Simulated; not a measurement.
The input:

```yaml
crystal:
  lattice:
    - [-2.4692367723, 2.4692367723, 5.4391946445]
    - [2.4692367723, -2.4692367723, 5.4391946445]
    - [2.4692367723, 2.4692367723, -5.4391946445]
  atoms:
    - { symbol: Lu, position: [0.25, 0.75, 0.5] }
    - { symbol: Lu, position: [0.5, 0.5, 0.0] }
    - { symbol: V, position: [0.75, 0.25, 0.5], spin: 2.0 }
    - { symbol: V, position: [0.0, 0.0, 0.0], spin: 2.0 }
    - { symbol: O, position: [0.82133598, 0.42677072, 0.91179064] }
    - { symbol: O, position: [0.17677072, 0.76498008, 0.10543474] }
    - { symbol: O, position: [0.65954534, 0.07133598, 0.89456526] }
    - { symbol: O, position: [0.51498008, 0.90954534, 0.08820936] }
    - { symbol: O, position: [0.23501992, 0.34045466, 0.41179064] }
    - { symbol: O, position: [0.09045466, 0.17866402, 0.60543474] }
    - { symbol: O, position: [0.57322928, 0.48501992, 0.39456526] }
    - { symbol: O, position: [0.92866402, 0.82322928, 0.58820936] }
hamiltonian:
  xc: pbesol
  pseudopotentials: { kind: paw }
magnetization:
  spin_polarized: true
kpoints:
  mp_grid: { grid: [8, 8, 8] }
  band_path:
    path:
      - [[0.0, 0.0, 0.0], [0.0, 0.0, 0.5], [-0.1030448461, 0.1030448461, 0.5], [-0.3015224231, 0.3015224231, 0.3015224231], [0.0, 0.0, 0.0], [0.5, 0.5, -0.5], [0.3015224231, 0.6984775769, -0.3015224231], [0.0, 0.5, 0.0], [0.25, 0.25, 0.25], [0.5, 0.5, -0.1030448461], [0.5, 0.5, -0.5]]
      - [[0.0, 0.0, 0.5], [0.25, 0.25, 0.25]]
    npoints: 10
scf:
  occupations: { method: fermi_dirac, width: 0.05 }
  n_extra_bands: 30
output:
  forces: true
  stress: true
  eigenvalues: true
  fatbands: true
  write_density: true
  write_potential: true
  elf: true
  volumetric_format: npy
```

System: LuVO₄, space group I4_1/a, 12 atoms in the primitive cell.

Method: PBEsol, built-in PAW, collinear spin, ferromagnetic start that ends with little or no moment, no spin-orbit coupling, 8×8×8 k mesh, 420 eV cutoff, Fermi-Dirac smearing of 0.05 eV.

Predict the main features of the band structure. The path is Γ–X–Y–Σ–Γ–Z–Σ1–N–P–Y1–Z|X–P.

The bands leave a gap. The gap along this path is 2.47 eV and direct: both edges lie at Γ. At Z the top valence band lies only 0.08 eV lower. Two bands meet at the valence-band top at Γ: it is doubly degenerate (spin aside). The top valence band spans 0.5 eV and the lowest conduction band 0.5 eV. The direct gaps are 3.08 eV at Y, 3.13 eV at Σ and 3.21 eV at P.

Spin-orbit coupling is left out, which matters for Lu. The PAW data sets were made with another functional. LDA, GGA and most meta-GGA functionals understate gaps. Semilocal functionals put the filled 4f levels of Lu too high. Most measured crystals of this composition in the Crystallography Open Database have another space group (No. 141). In reduced coordinates of the cell that was run, X is (0, 0, 0.5), Y is (−0.103, 0.103, 0.5), Σ is (−0.302, 0.302, 0.302), Z is (0.5, 0.5, −0.5), Σ1 is (0.302, 0.698, −0.302), N is (0, 0.5, 0), P is (0.25, 0.25, 0.25) and Y1 is (0.5, 0.5, −0.103).

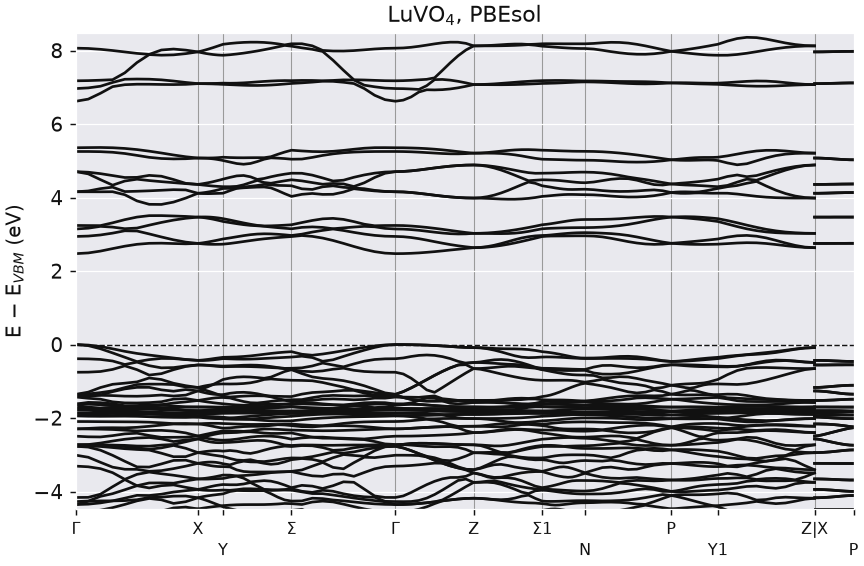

Band structure. Energies are counted from the top of the valence band.

Run time: the PBEsol band structure behind this (12 atoms in its input) took 2 min of wall time on 4 threads of Arm Neoverse V2, with a peak memory of 1.6 GiB. Launch command: `dft run input.yaml --threads 4 --pin off --max-ram 11264MiB --backend cpu --events-out ev --progress --plain --runs-dir out`. The host was shared, and the program was a development build.
